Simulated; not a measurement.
# NbRu: a test of stability by relaxation, part 2 of 3

This session takes NbRu and sets out to relax the cell and disturb the structure and relax it again.

DFT PBEsol, scalar-relativistic, plane waves, PAW.

**4. The relaxation**

The input, input.yaml:

```yaml
crystal:
  lattice:
    - [2.2799157854, -1.6076156662, 0.0039555971]
    - [2.2799157854, 1.6076156662, 0.0039555971]
    - [-0.0069851502, 0.0, 4.1999868101]
  atoms:
    - { symbol: Nb, position: [0.0, 0.0, 0.0] }
    - { symbol: Ru, position: [0.5, 0.5, 0.5] }
basis:
  ecutwfc: 420
kpoints:
  mp_grid: { grid: [16, 16, 10] }
hamiltonian:
  xc: pbesol
scf:
  occupations: { method: gaussian, width: 0.1 }
output:
  forces: true
  stress: true
  eigenvalues: true
  write_density: true
  write_potential: true
  elf: true
  volumetric_format: npy
relax:
  adjacent_minimum: "off"
  f_tol: 0.005
  max_steps: 80
  cell: { stress_tol: 0.05 }
```

Started as:

```console
> dft run input.yaml --threads 1 --pin off --max-ram 2560MiB --backend cpu --events-out ev --progress --plain --runs-dir out
```

Output:

```text
Warning: RAYON_NUM_THREADS=1 ignored (pool sized by the plan → 1); use --threads N
Engine: dft, x86_64-unknown-linux-gnu
Pseudopotentials: kind: paw
Pseudopotential: Nb, paw, valence charge 13, recommended cutoff 420 eV (normal), Nb.paw
Pseudopotential: Ru, paw, valence charge 16, recommended cutoff 420 eV (normal), Ru.paw
Functional definition: PBEsol
  exchange = pbesol_x
  correlation = pbesol_c
Crystal: 2 atoms, lattice volume = 30.788 Å³
Basis set: ecut = 420 eV, 609 PW (Γ), exchange–correlation on 40×40×60 points (8 copies of the dense FFT grid, shifted against one another)
Bands: 19, of which v1, the nominal top of the filled ones, is band 15 counted from 1 (14 counted from 0)
Symmetry: 4 space group operations
Space group: C2/m (ITA 12), of the structure as read, at distance tolerance 3.1e-5 Å
k-points: 690 of 2560
Non-local potential: Nb, projectors of the file, l = 0: 3, l = 1: 2, l = 2: 2, l = 3: 1
Non-local potential: Ru, projectors of the file, l = 0: 3, l = 1: 2, l = 2: 2, l = 3: 1
PAW form: soft (Blöchl's): semilocal exchange-correlation on the pseudo side does not see the compensation charge
PAW frozen core: Nb, regenerated for the run's functional, and the local potential with it (the file was generated under x = pbe(κ = 0.804, μ = 0.2195149727645171), c = pbe(β = 0.06672455060314922))
PAW frozen core: Ru, regenerated for the run's functional, and the local potential with it (the file was generated under x = pbe(κ = 0.804, μ = 0.2195149727645171), c = pbe(β = 0.06672455060314922))
PAW one-centre angular grid: Nb, 590 points (default); XC on 64 Gauss nodes
PAW one-centre angular grid: Ru, 590 points (default); XC on 64 Gauss nodes
Initial density: superposition of atomic densities (neutral atoms: chi_scale 0, normalization atom), corrected by the library's trained network
Initial wavefunctions: pseudopotential atomic-orbital guess
Functional: x = pbesol(κ = 0.804, μ = 0.12345679012345678), c = pbesol(β = 0.046)
SCF iter   1: F=—  HF=-10312.082599 eV  |F-HF|=—  |Δ(HF+E_count)|=         —  Δρ=1.22e-2  dr2=6.94e-2  ethr=1.77e-3  ⟨swp⟩=5.0  Hψ=53703  notcnv=0
preconditioner: auto → none  [metal: Δε(μ)=0.003 eV  Ē_g=5.267 eV  σ=0.100 eV  W_gap=0.02  n_scr=6 (ndim 8)  ℏωp=24.1 eV  f_vac=0.000  D(μ)=2.47/eV (n_scr^D=22)  sad-step TF]
SCF iter   2: F=—  HF=-10312.078235 eV  |F-HF|=—  |Δ(HF+E_count)|=   4.36e-3  Δρ=7.96e-3  dr2=3.95e-2  ethr=2.39e-4  ⟨swp⟩=1.0  Hψ=18630  notcnv=0
SCF iter   3: F=—  HF=-10312.073914 eV  |F-HF|=—  |Δ(HF+E_count)|=   4.32e-3  Δρ=1.47e-3  dr2=7.03e-4  ethr=1.36e-4  ⟨swp⟩=1.0  Hψ=12959  notcnv=0
SCF iter   4: F=—  HF=-10312.073840 eV  |F-HF|=—  |Δ(HF+E_count)|=   7.45e-5  Δρ=3.83e-4  dr2=3.00e-5  ethr=2.42e-6  ⟨swp⟩=2.0  Hψ=22030  notcnv=0
SCF iter   5: F=—  HF=-10312.073838 eV  |F-HF|=—  |Δ(HF+E_count)|=   1.43e-6  Δρ=9.43e-5  dr2=1.88e-6  ethr=1.04e-7  ⟨swp⟩=2.0  Hψ=21684  notcnv=0
SCF iter   6: F=-10312.073838 eV  HF=-10312.073838 eV  |F-HF|=5.57e-8  |Δ(HF+E_count)|=   5.40e-7  Δρ=2.20e-5  dr2=8.39e-8  ethr=3.45e-10  ⟨swp⟩=6.8  Hψ=85949  notcnv=0
the search or the solves at the SCF's close seem to have found levels that the self-consistency loop had missed (the run counts 1). By its estimate they hold under 1e-12 electrons; where the run keeps them, the occupations were computed again with them
SCF 1 converged in 6 iterations: F = -10312.073838 eV  dr2 = 8.39e-8
relax step   1: F+E_penalty+E_count = -10312.07383759 eV  Δ(F+E_penalty+E_count) = +0.000e0 eV  max|allowed force component| = 5.049e-29 eV/Å  Δτ_max = 0.0000 Å  P = +0.480 GPa  Ω = 30.788 Å³  (6 SCF iters, dr2 threshold 1.00e-7 eV, accepted)
Crystal: 2 atoms, lattice volume = 30.939 Å³
Initial density: handed on by an earlier stage of this run
Initial wavefunctions: those handed on with the density
iter 1 solved again at ethr=6.80e-6 eV; its pass at ethr=3.10e-3 eV (dr2=1.97e-3 eV) is discarded
SCF iter   1: F=—  HF=-10312.073916 eV  |F-HF|=—  |Δ(HF+E_count)|=         —  Δρ=1.73e-3  dr2=2.00e-3  ethr=6.80e-6  ⟨swp⟩=2.8  Hψ=68752  notcnv=0
preconditioner: auto → none  [metal: Δε(μ)=0.002 eV  Ē_g=5.242 eV  σ=0.100 eV  W_gap=0.01  n_scr=6 (ndim 8)  ℏωp=24.1 eV  f_vac=0.000  D(μ)=2.60/eV (n_scr^D=32)]
SCF iter   2: F=—  HF=-10312.073764 eV  |F-HF|=—  |Δ(HF+E_count)|=   1.52e-4  Δρ=5.68e-4  dr2=1.95e-4  ethr=6.80e-6  ⟨swp⟩=1.0  Hψ=13110  notcnv=0
SCF iter   3: F=—  HF=-10312.073748 eV  |F-HF|=—  |Δ(HF+E_count)|=   1.59e-5  Δρ=1.76e-4  dr2=2.01e-5  ethr=6.73e-7  ⟨swp⟩=1.0  Hψ=13126  notcnv=0
SCF iter   4: F=—  HF=-10312.073746 eV  |F-HF|=—  |Δ(HF+E_count)|=   2.11e-6  Δρ=4.45e-5  dr2=3.00e-7  ethr=6.92e-8  ⟨swp⟩=1.1  Hψ=13346  notcnv=0
iter 5 did not close the SCF: its close was put off for the readings that it lacked (scf_convergence_deferred on its scf_iter line)
SCF iter   5: F=-10312.073746 eV  HF=-10312.073746 eV  |F-HF|=1.75e-8  |Δ(HF+E_count)|=   1.05e-7  Δρ=1.07e-5  dr2=2.51e-8  ethr=1.03e-9  ⟨swp⟩=2.0  Hψ=22038  notcnv=0
SCF iter   6: F=-10312.073746 eV  HF=-10312.073746 eV  |F-HF|=1.75e-9  |Δ(HF+E_count)|=   7.98e-9  Δρ=3.21e-6  dr2=2.54e-9  ethr=8.65e-11  ⟨swp⟩=4.8  Hψ=71556  notcnv=0
SCF 2 converged in 6 iterations: F = -10312.073746 eV  dr2 = 2.54e-9
relax step   2: F+E_penalty+E_count = -10312.07374575 eV  Δ(F+E_penalty+E_count) = +9.184e-5 eV  max|allowed force component| = 1.262e-29 eV/Å  Δτ_max = 0.0000 Å  P = -0.747 GPa  Ω = 30.939 Å³  energy of the carried Pulay correction = -3.099e-5 eV  (6 SCF iters, dr2 threshold 2.00e-7 eV, rejected (line search))
Crystal: 2 atoms, lattice volume = 30.842 Å³
iter 1 solved again at ethr=2.49e-6 eV; its pass at ethr=3.10e-3 eV (dr2=7.23e-4 eV) is discarded
SCF iter   1: F=—  HF=-10312.074031 eV  |F-HF|=—  |Δ(HF+E_count)|=         —  Δρ=1.02e-3  dr2=7.16e-4  ethr=2.49e-6  ⟨swp⟩=3.0  Hψ=66402  notcnv=0
preconditioner: auto → none  [metal: Δε(μ)=0.003 eV  Ē_g=5.255 eV  σ=0.100 eV  W_gap=0.02  n_scr=6 (ndim 8)  ℏωp=24.1 eV  f_vac=0.000  D(μ)=2.57/eV (n_scr^D=30)]
SCF iter   2: F=—  HF=-10312.073977 eV  |F-HF|=—  |Δ(HF+E_count)|=   5.40e-5  Δρ=3.38e-4  dr2=7.24e-5  ethr=2.47e-6  ⟨swp⟩=1.0  Hψ=13110  notcnv=0
SCF iter   3: F=—  HF=-10312.073974 eV  |F-HF|=—  |Δ(HF+E_count)|=   2.78e-6  Δρ=1.04e-4  dr2=6.83e-6  ethr=2.50e-7  ⟨swp⟩=1.0  Hψ=13111  notcnv=0
SCF iter   4: F=—  HF=-10312.073973 eV  |F-HF|=—  |Δ(HF+E_count)|=   3.46e-7  Δρ=2.65e-5  dr2=1.10e-7  ethr=2.36e-8  ⟨swp⟩=1.0  Hψ=13186  notcnv=0
SCF iter   5: F=—  HF=-10312.073973 eV  |F-HF|=—  |Δ(HF+E_count)|=   3.15e-7  Δρ=6.22e-6  dr2=8.74e-9  ethr=3.79e-10  ⟨swp⟩=2.0  Hψ=23106  notcnv=0
SCF iter   6: F=—  HF=-10312.073973 eV  |F-HF|=—  |Δ(HF+E_count)|=   2.74e-9  Δρ=1.85e-6  dr2=8.22e-10  ethr=3.01e-11  ⟨swp⟩=2.7  Hψ=21933  notcnv=0
SCF iter   7: F=-10312.073973 eV  HF=-10312.073973 eV  |F-HF|=5.46e-12  |Δ(HF+E_count)|=  2.82e-10  Δρ=1.78e-7  dr2=4.61e-12  ethr=1.00e-12  ⟨swp⟩=4.1  Hψ=65715  notcnv=0
SCF 3 converged in 7 iterations: F = -10312.073973 eV  dr2 = 4.61e-12
relax step   3: F+E_penalty+E_count = -10312.07397318 eV  Δ(F+E_penalty+E_count) = -1.356e-4 eV  max|allowed force component| = 1.420e-29 eV/Å  Δτ_max = 0.0000 Å  P = +0.033 GPa  Ω = 30.842 Å³  energy of the carried Pulay correction = -1.122e-5 eV  (7 SCF iters, accepted)
Crystal: 2 atoms, lattice volume = 30.848 Å³
iter 1 solved again at ethr=1.86e-7 eV; its pass at ethr=3.10e-3 eV (dr2=5.40e-5 eV) is discarded
SCF iter   1: F=—  HF=-10312.073986 eV  |F-HF|=—  |Δ(HF+E_count)|=         —  Δρ=3.13e-4  dr2=4.78e-5  ethr=1.86e-7  ⟨swp⟩=2.0  Hψ=65736  notcnv=0
preconditioner: auto → none  [metal: Δε(μ)=0.007 eV  Ē_g=5.257 eV  σ=0.100 eV  W_gap=0.04  n_scr=6 (ndim 8)  ℏωp=24.1 eV  f_vac=0.000  D(μ)=2.58/eV (n_scr^D=30)]
SCF iter   2: F=—  HF=-10312.073988 eV  |F-HF|=—  |Δ(HF+E_count)|=   1.72e-6  Δρ=1.02e-4  dr2=3.79e-6  ethr=1.65e-7  ⟨swp⟩=1.0  Hψ=13110  notcnv=0
SCF iter   3: F=—  HF=-10312.073987 eV  |F-HF|=—  |Δ(HF+E_count)|=   1.28e-6  Δρ=3.55e-5  dr2=6.56e-7  ethr=1.31e-8  ⟨swp⟩=1.7  Hψ=16800  notcnv=0
iter 4 did not close the SCF: its close was put off for the readings that it lacked (scf_convergence_deferred on its scf_iter line)
SCF iter   4: F=-10312.073987 eV  HF=-10312.073987 eV  |F-HF|=3.09e-9  |Δ(HF+E_count)|=   7.01e-8  Δρ=7.10e-6  dr2=6.94e-9  ethr=2.26e-9  ⟨swp⟩=1.8  Hψ=16412  notcnv=0
iter 5 did not close the SCF: its close was put off for the readings that it lacked (scf_convergence_deferred on its scf_iter line)
SCF iter   5: F=-10312.073987 eV  HF=-10312.073987 eV  |F-HF|=7.28e-11  |Δ(HF+E_count)|=   1.72e-9  Δρ=1.65e-6  dr2=2.55e-10  ethr=2.39e-11  ⟨swp⟩=2.1  Hψ=19324  notcnv=0
SCF iter   6: F=-10312.073987 eV  HF=-10312.073987 eV  |F-HF|=2.18e-11  |Δ(HF+E_count)|=  2.55e-11  Δρ=3.41e-7  dr2=3.34e-11  ethr=1.00e-12  ⟨swp⟩=4.0  Hψ=63835  notcnv=0
SCF 4 converged in 6 iterations: F = -10312.073987 eV  dr2 = 3.34e-11
relax step   4: F+E_penalty+E_count = -10312.07398680 eV  Δ(F+E_penalty+E_count) = -1.362e-5 eV  max|allowed force component| = 0.000e0 eV/Å  Δτ_max = 0.0000 Å  P = -0.009 GPa  Ω = 30.848 Å³  energy of the carried Pulay correction = -1.232e-5 eV  (6 SCF iters, dr2 threshold 3.45e-8 eV, accepted)
Crystal: 2 atoms, lattice volume = 30.849 Å³
iter 1 solved again at ethr=3.77e-7 eV; its pass at ethr=3.10e-3 eV (dr2=1.09e-4 eV) is discarded
SCF iter   1: F=—  HF=-10312.074001 eV  |F-HF|=—  |Δ(HF+E_count)|=         —  Δρ=4.37e-4  dr2=1.00e-4  ethr=3.77e-7  ⟨swp⟩=2.0  Hψ=65725  notcnv=0
preconditioner: auto → none  [metal: Δε(μ)=0.003 eV  Ē_g=5.257 eV  σ=0.100 eV  W_gap=0.02  n_scr=6 (ndim 8)  ℏωp=24.1 eV  f_vac=0.000  D(μ)=2.59/eV (n_scr^D=32)]
SCF iter   2: F=—  HF=-10312.073992 eV  |F-HF|=—  |Δ(HF+E_count)|=   8.41e-6  Δρ=1.36e-4  dr2=8.14e-6  ethr=3.46e-7  ⟨swp⟩=1.0  Hψ=13110  notcnv=0
SCF iter   3: F=—  HF=-10312.073996 eV  |F-HF|=—  |Δ(HF+E_count)|=   3.11e-6  Δρ=4.90e-5  dr2=1.44e-6  ethr=2.81e-8  ⟨swp⟩=1.0  Hψ=13202  notcnv=0
SCF iter   4: F=—  HF=-10312.073995 eV  |F-HF|=—  |Δ(HF+E_count)|=   1.62e-7  Δρ=1.21e-5  dr2=2.43e-8  ethr=4.96e-9  ⟨swp⟩=2.1  Hψ=17376  notcnv=0
iter 5 did not close the SCF: its close was put off for the readings that it lacked (scf_convergence_deferred on its scf_iter line)
SCF iter   5: F=-10312.073995 eV  HF=-10312.073995 eV  |F-HF|=4.35e-10  |Δ(HF+E_count)|=   8.60e-9  Δρ=2.99e-6  dr2=9.93e-10  ethr=8.38e-11  ⟨swp⟩=2.1  Hψ=21958  notcnv=0
SCF iter   6: F=-10312.073995 eV  HF=-10312.073995 eV  |F-HF|=1.06e-10  |Δ(HF+E_count)|=  1.80e-10  Δρ=7.25e-7  dr2=1.46e-10  ethr=3.42e-12  ⟨swp⟩=4.1  Hψ=65655  notcnv=0
SCF 5 converged in 6 iterations: F = -10312.073995 eV  dr2 = 1.46e-10
relax step   5: F+E_penalty+E_count = -10312.07399536 eV  Δ(F+E_penalty+E_count) = -8.558e-6 eV  max|allowed force component| = 0.000e0 eV/Å  Δτ_max = 0.0000 Å  P = +0.000 GPa  Ω = 30.849 Å³  energy of the carried Pulay correction = -1.218e-5 eV  (6 SCF iters, dr2 threshold 1.51e-8 eV, accepted)
Initial wavefunctions: pseudopotential atomic-orbital guess (no wavefunctions were taken with the density)
iter 1 solved again at ethr=3.84e-8 eV; its pass at ethr=3.10e-3 eV (dr2=1.11e-5 eV) is discarded
SCF iter   1: F=—  HF=-10312.074003 eV  |F-HF|=—  |Δ(HF+E_count)|=         —  Δρ=6.90e-6  dr2=2.29e-9  ethr=3.84e-8  ⟨swp⟩=3.0  Hψ=93690  notcnv=0
preconditioner: auto → none  [metal: Δε(μ)=0.005 eV  Ē_g=5.256 eV  σ=0.100 eV  W_gap=0.03  n_scr=6 (ndim 8)  ℏωp=24.1 eV  f_vac=0.000  D(μ)=2.59/eV (n_scr^D=32)]
SCF iter   2: F=—  HF=-10312.074008 eV  |F-HF|=—  |Δ(HF+E_count)|=   5.11e-6  Δρ=2.95e-6  dr2=3.91e-10  ethr=7.91e-12  ⟨swp⟩=2.5  Hψ=24325  notcnv=0
SCF iter   3: F=—  HF=-10312.074008 eV  |F-HF|=—  |Δ(HF+E_count)|=  2.11e-10  Δρ=1.10e-6  dr2=4.23e-11  ethr=1.35e-12  ⟨swp⟩=1.3  Hψ=14140  notcnv=0
iter 4 did not close the SCF: its close was put off for the readings that it lacked (scf_convergence_deferred on its scf_iter line)
SCF iter   4: F=-10312.074008 eV  HF=-10312.074008 eV  |F-HF|=0.00e0  |Δ(HF+E_count)|=  4.73e-11  Δρ=1.04e-7  dr2=7.28e-13  ethr=1.00e-12  ⟨swp⟩=1.0  Hψ=13110  notcnv=0
iter 5 did not close the SCF: its close was put off for the readings that it lacked (scf_convergence_deferred on its scf_iter line)
SCF iter   5: F=-10312.074008 eV  HF=-10312.074008 eV  |F-HF|=1.82e-12  |Δ(HF+E_count)|=  1.82e-12  Δρ=1.96e-8  dr2=5.18e-14  ethr=1.00e-12  ⟨swp⟩=1.0  Hψ=13110  notcnv=0
iter 6 did not close the SCF: its close was put off for the readings that it lacked (scf_convergence_deferred on its scf_iter line)
SCF iter   6: F=-10312.074008 eV  HF=-10312.074008 eV  |F-HF|=1.82e-12  |Δ(HF+E_count)|=    0.00e0  Δρ=5.16e-9  dr2=5.23e-15  ethr=1.00e-12  ⟨swp⟩=1.0  Hψ=13110  notcnv=0
iter 7 did not close the SCF: its close was put off for the readings that it lacked (scf_convergence_deferred on its scf_iter line)
SCF iter   7: F=-10312.074008 eV  HF=-10312.074008 eV  |F-HF|=1.82e-12  |Δ(HF+E_count)|=  1.82e-12  Δρ=1.00e-9  dr2=1.65e-16  ethr=1.00e-12  ⟨swp⟩=1.0  Hψ=13110  notcnv=0
SCF iter   8: F=-10312.074008 eV  HF=-10312.074008 eV  |F-HF|=1.82e-12  |Δ(HF+E_count)|=    0.00e0  Δρ=2.42e-10  dr2=1.22e-17  ethr=1.00e-12  ⟨swp⟩=2.0  Hψ=36437  notcnv=0
SCF 6 converged in 8 iterations: F = -10312.074008 eV  dr2 = 1.22e-17
relax step   6: F+E_penalty+E_count = -10312.07400845 eV  Δ(F+E_penalty+E_count) = -1.309e-5 eV  max|allowed force component| = 0.000e0 eV/Å  Δτ_max = 0.0000 Å  P = +0.000 GPa  Ω = 30.849 Å³  stress off target by 5.16e-3 GPa  SCF on the basis re-selected at this cell (its energy is not comparable with the rows above)  (8 SCF iters)
basis re-selected at this cell: Δ(F+E_penalty+E_count) = -1.309e-5 eV, ΔP = -0.000 GPa vs the last step (what re-selecting the basis moved, of the pressure what is left beyond the Pulay correction that the steps carried, after the strain that the cell walked since its last selection, with what the two solves' SCF thresholds leave and, on support functions, any second-order correction that the steps lacked; it is no measure of the basis error at this ecutwfc). This SCF's stress stands 5.16e-3 GPa from its target on what of the cell is left free (relax.cell.stress_tol is 5.00e-2 GPa) and its largest allowed force component is 0.00e0 eV/Å (relax.f_tol is 5.00e-3 eV/Å): within both
SCF converged after 8 iterations
Free energy (F): -10312.074008 eV
Harris-Foulkes:  -10312.074008 eV  (|F-HF|=1.82e-12)
Internal energy: -10312.061077 eV  (E = F + TS)
E sigma→0 (E₀):  -10312.067543 eV
Entropy (-TS):   -0.012931 eV (-6.466 meV/atom)
Fermi energy:    20.949473 eV
--- Per-component energies (eV) ---
  E_band       = -125.786867
  E_kinetic    = 911.725102
  E_local      = -2041.065598  (includes V_loc(G=0)·N_el)
  E_nonlocal   = 466.586925
  E_hartree    = 660.597055
  E_xc         = -364.772894
  E_vxc        = -452.248956  (∫ρ·V_xc dr)
  E_paw        = -6417.576394  (= ΣΔE_a)
  E_vpaw       = -331.978268  (= ΣTr[D̂ρ^β])
  E_aug_tail   = -0.000183  (compensation charges beyond the density's cutoff)
  E_ewald      = -3527.997096
  E_core_change = 0.442005  (= ΣΔE_core)
  E_smearing   = -0.012931  (= −TS)
  E_closure    = 0.000000  (closes the sum)
  Σ components = -10312.074008   (vs F -10312.074008, Δ=0.00e0)
--- Forces (eV/Å), atoms counted from 1 ---
  atom   1  Nb     0.00000000     0.00000000     0.00000000
  atom   2  Ru     0.00000000     0.00000000     0.00000000
  max |Σ_I F_I| component: 0.00e0 eV/Å
--- Stress (GPa, compression-positive) ---
       -0.001122       0.000000      -0.000054
        0.000000       0.005155       0.000000
       -0.000054       0.000000      -0.003937
  P = ⅓ Tr σ = 0.0000 GPa (0.000 kbar)
--- Band table (eV; the first three rows and the last of 690) ---
  k-point 0: bands = ["-51.6971", "-33.9171", "-21.8092", "-21.5957", "-21.3821", "-10.0757", "-9.4448", "-9.2188", "13.7225", "15.4782", "17.1474", "18.3895", "19.2972", "20.1947", "20.7336", "21.6926", "23.5918", "23.9276", "24.1594"]
  k-point 1: bands = ["-51.6970", "-33.9178", "-21.8057", "-21.5955", "-21.3820", "-10.0853", "-9.4466", "-9.2187", "13.8474", "15.5402", "17.1873", "18.4946", "19.3302", "20.1209", "20.7191", "21.4969", "23.3273", "23.8540", "24.1227"]
  k-point 2: bands = ["-51.6969", "-33.9196", "-21.7965", "-21.5948", "-21.3820", "-10.1101", "-9.4514", "-9.2185", "14.2058", "15.7112", "17.3010", "18.7989", "19.4213", "19.9204", "20.6814", "20.9674", "22.6672", "23.6533", "24.0297"]
  k-point 689: bands = ["-51.6243", "-33.6444", "-21.8617", "-21.7940", "-21.6991", "-10.6330", "-10.0421", "-9.8920", "16.5803", "17.1216", "17.3169", "17.8494", "18.8920", "19.8319", "20.8502", "22.3746", "22.5748", "26.7374", "28.7087"]
--- Relaxed structure (5 steps of the walk, 4 accepted, 1 SCFs on fresh bases) ---
  F+E_penalty+E_count = -10312.07400845 eV   max|allowed force component| = 0.000e0 eV/Å   (the final SCF, on the basis selected at the relaxed cell)
  cell:  # Å, volume = 30.8494 Å³
    - [2.2789055146116044, -1.613469955318491, 0.003872866450869839]
    - [2.2789055146116044, 1.613469955318491, 0.003872866450869838]
    - [-0.0071257486980036006, -1.140691025236106e-18, 4.194966580174123]
  atoms:
    - { symbol: Nb, position: [-9.603871331057776e-40, -9.603871331057774e-40, -6.269304802817019e-37] }
    - { symbol: Ru, position: [0.5, 0.5, 0.5] }
```

It took 4.7 min on 1 thread of Intel Xeon at 2.50GHz (Skylake/Cascade Lake), shared host; peak memory 0.66 GiB.

Relaxation path:

```csv
step,energy from step 1 (eV/cell),largest force component (eV/Å),pressure (GPa),volume (Å³)
1,0.0000,0.0000,0.48,30.79
2,0.0001,0.0000,-0.75,30.94
3,-0.0001,0.0000,0.03,30.84
4,-0.0001,0.0000,-0.01,30.85
5,-0.0002,0.0000,0.00,30.85
6,-0.0002,0.0000,0.00,30.85
```

Step 1 is the start. Step 6 repeats the geometry before it on a plane-wave basis chosen anew for that cell, so its energy need not be comparable with the rows above. Step 2 was tried and not accepted.

Lengths and angles in the start's conventional setting:

|  | before | after | change |
| --- | --- | --- | --- |
| a (Å) | 3.215 | 3.227 | +0.4 % |
| b (Å) | 4.560 | 4.558 | 0.0 % |
| c (Å) | 4.200 | 4.195 | -0.1 % |
| volume (Å³/atom) | 15.39 | 15.42 | +0.2 % |
| shortest distance (Å) | 2.645 | 2.646 | +0.1 % |
| space group (0.01 Å) | Cmmm | Cmmm | same |

The maps below are laid out on this run's own conventional cell (a, b, c = 3.227, 4.558, 4.195 Å).

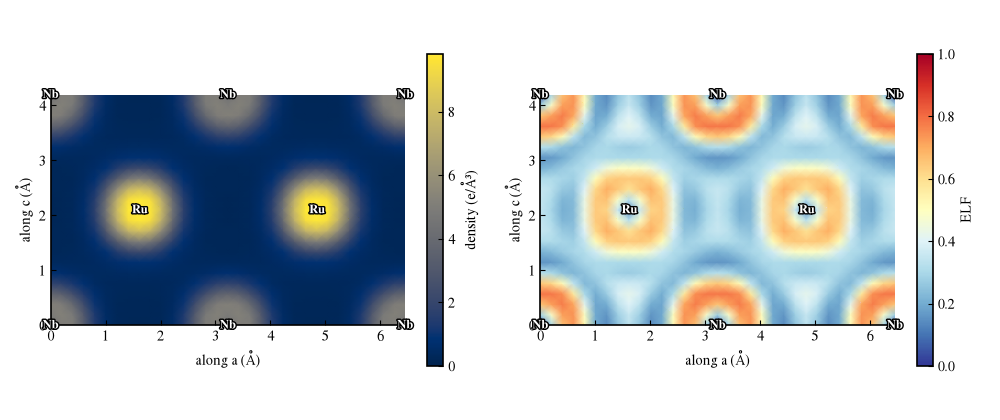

Density (left) and ELF (right) in a lattice plane of the grid's cell (edges 3.23 and 4.19 Å, at 0.000 of the third edge), which holds Nb and Ru. Only atoms in the plane are labelled. Both are smooth fields of the valence electrons: close to the nuclei they are not physical.

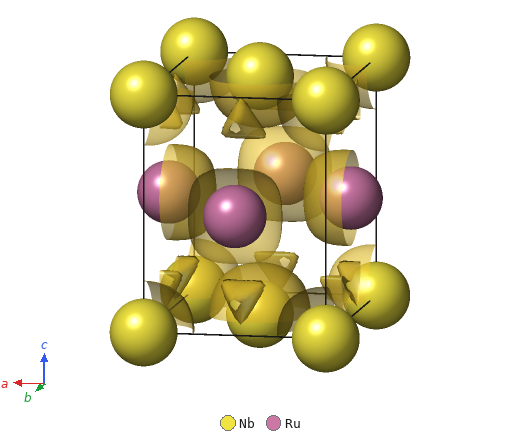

Surface of ELF = 0.41, drawn in one cell.

Maxima of ELF outside the ion cores: 0.47 between the atoms, 1.6 Å from Ru.

(Part 2 of 3 ends here.)
